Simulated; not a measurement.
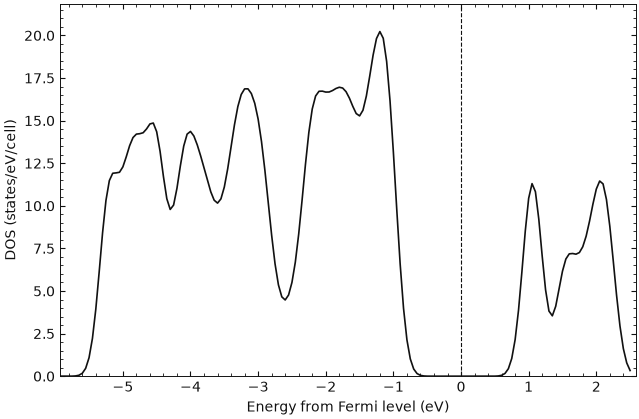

Density of states. Energies are counted from the Fermi level. The curve is built from the levels of the k mesh with Gaussians 0.3 eV wide, which also blur the band edges.

Structure: WSCl4, space group P-1, 12 atoms in the cell.

Method: DFT, PBEsol, plane waves, PAW, no spin polarisation, 4×4×4 k mesh, 420 eV cutoff, Fermi-Dirac smearing of 0.03 eV.

Q: Metal or insulator, going by the density of states?

A: There is a gap; over the k points computed it is 1.89 eV (direct among those points).

Spin-orbit coupling is left out, which matters for W.

Time and hardware: the PBEsol single point behind this needed 6.6 s of wall time on one NVIDIA H100 GPU, with 2 threads of AMD EPYC 7R13 (Zen 3). Shared host; development build.
